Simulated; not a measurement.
# Formation energy of V_O in MgO

An O vacancy (V_O) in MgO (Fm3̄m), in a supercell of 216 atoms. The total energies were computed with PBEsol. Formation energies are given with chemical potentials of the pure elements. For O this is the O-rich limit, where the defect costs the most; under Mg-rich conditions every energy is 5.53 eV lower. The solid line is the lowest formation energy, dotted lines continue each charge state, and the slope is the charge.

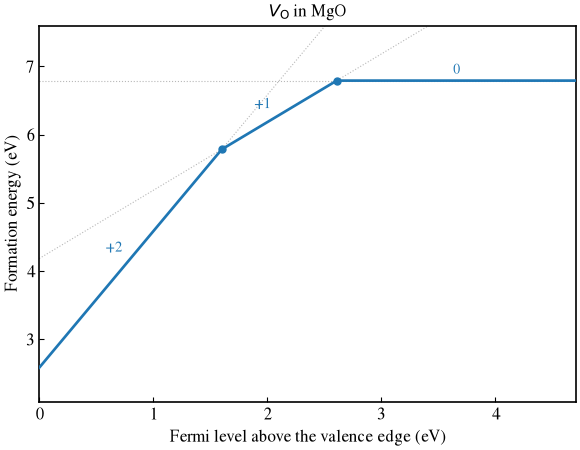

From the valence edge to the conduction edge the lowest charge state goes +2 → +1 → 0. The transition levels are ε(+2/+1) = 1.60 eV and ε(+1/0) = 2.61 eV, counted from the valence edge.

| charge state | formation energy at the valence edge (eV) | at the conduction edge (eV) |
| --- | --- | --- |
| +2 | 2.58 | 11.99 |
| +1 | 4.18 | 8.89 |
| 0 | 6.79 | 6.79 |

Charge states from +2 to 0 were run. The corrections for finite cell size reach 0.55 eV. The gap of 4.71 eV is that of PBEsol, which is as a rule too small; with a hybrid functional levels can move by an eV or more too.

Measured cost of this study's runs, whether or not they are used above, on shared hosts:

| run | level | formula | atoms | charge | k-mesh | cutoff | hardware | wall time |
| --- | --- | --- | --- | --- | --- | --- | --- | --- |
| DFPT phonons | PBEsol | MgO | 2 | 0 | 10×10×10 | 420 eV | 32 threads of Arm Neoverse V2 | 1.1 s |
| SCF | PBEsol | MgO | 2 | 0 | 11×11×11 | 420 eV | 32 threads of Arm Neoverse V2 | 0.2 s |
| SCF | PBEsol | MgO | 216 | 0 | 1×1×1 | 420 eV | 1 × NVIDIA GB200 (shared by up to 2 runs) with 32 threads of Arm Neoverse V2 | 1.8 s |
| relaxation of atoms | PBEsol | Mg108O107 | 215 | 0 | 1×1×1 | 420 eV | 1 × NVIDIA GB200 (shared by up to 2 runs) with 32 threads of Arm Neoverse V2 | 6.3 s |
| relaxation of atoms | PBEsol, spin-polarised | Mg108O107 | 215 | +1 | 1×1×1 | 420 eV | 1 × NVIDIA GB200 (shared by up to 2 runs) with 32 threads of Arm Neoverse V2 | 11 s |
| relaxation of atoms | PBEsol | Mg108O107 | 215 | +2 | 1×1×1 | 420 eV | 1 × NVIDIA GB200 (shared by up to 2 runs) with 32 threads of Arm Neoverse V2 | 10 s |
| SCF, from a saved state | PBEsol | Mg108O107 | 215 | 0 | 2×2×2 | 420 eV | 1 × NVIDIA GB200 (shared by up to 2 runs) with 32 threads of Arm Neoverse V2 | 12 s |
| SCF and fields at the nuclei, from a saved state | PBEsol, spin-polarised | Mg108O107 | 215 | +1 | 2×2×2 | 420 eV | 1 × NVIDIA GB200 (shared by up to 2 runs) with 32 threads of Arm Neoverse V2 | 7.6 s |
| SCF, from a saved state | PBEsol | Mg108O107 | 215 | +2 | 2×2×2 | 420 eV | 1 × NVIDIA GB200 (shared by up to 2 runs) with 32 threads of Arm Neoverse V2 | 12 s |
| SCF and bands | PBEsol | MgO | 8 | 0 | 6×6×6 | 420 eV | 32 threads of Arm Neoverse V2 | 0.94 s |
| place-levels (post-processing) | PBEsol | Mg108O107 | 215 | 0 | – | – | 32 threads of Arm Neoverse V2 | 0.62 s |

Each time is that of one step. Some steps read the files of earlier runs, which need not all be listed here.
